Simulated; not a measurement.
# Co[N(CN)₂]₂: exchange against distance

Co[N(CN)₂]₂, orthorhombic, space group Pnnm (No. 58), with a = 5.975 Å, b = 7.043 Å and c = 7.404 Å. The couplings belong to the ferromagnetic state, computed with PBEsol+U (a plane-wave cutoff of 420 eV and 6 × 6 × 4 k-points), with U = 3.5 eV on Co d; the moments are 2.56 μB on Co, counted near the atoms alone. They come from small turns of the moments, whose directions were held while everything else could respond. J is defined by E = −Σ J(ij) e(i)·e(j), with unit vectors along the moments and each pair counted twice, so positive values favour parallel moments.

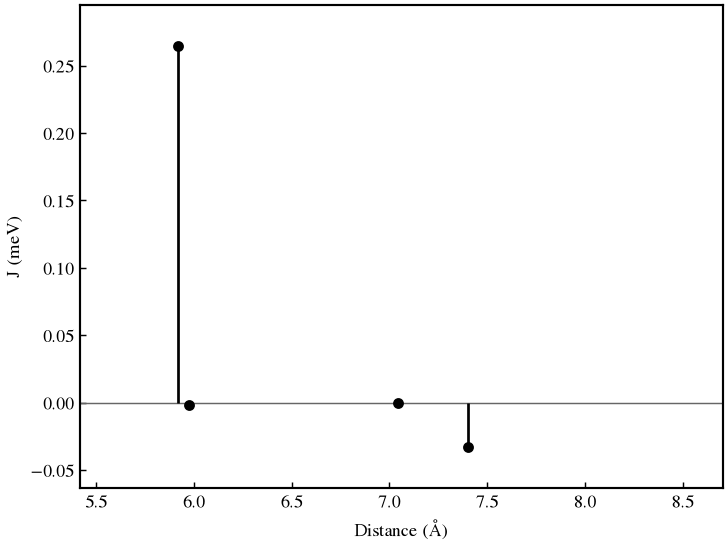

The couplings that matter, and how the neighbours point in this state:

| distance (Å) | parallel neighbours | antiparallel neighbours | J (meV) |
| --- | --- | --- | --- |
| 5.92 | 8 | 0 | 0.26 |
| 7.40 | 2 | 0 | −0.03 |
| 9.24 | 4 | 0 | 0.00 |

**Which pairs couple most strongly, and how do they want to align?** Pairs Co–Co at 5.92 Å (8 neighbours) have the strongest coupling: 0.26 meV, which favours parallel moments.

**Add up the couplings of one atom, with a plus sign for parallel and a minus sign for antiparallel neighbours. Which ordering temperature does mean-field theory give?** The sum is 2.02 meV. Mean-field theory for classical spins gives T = 2 × 2.02 meV / (3 k_B) = 16 K. Couplings too weak for the table change this by less than one percent, and fluctuations bring the real transition of such a model lower.

As a check, another collinear order lies 4.08 meV a magnetic atom higher in a self-consistent run, and 4.24 meV by the couplings. Whether the real crystal orders in this way isn't compared here.

What the underlying runs cost (PBEsol+U, spin-polarised, CoC4N6, 22 atoms, k-mesh 6×6×4, cutoff 420 eV), all on 16 threads of Arm Neoverse V1, shared host:

| run | wall time |
| --- | --- |
| SCF | 35 s |
| SCF, exchange couplings and bands, from a saved state | 11 min |

Each time is that of one step. Some steps read the files of earlier runs, which need not all be listed here.
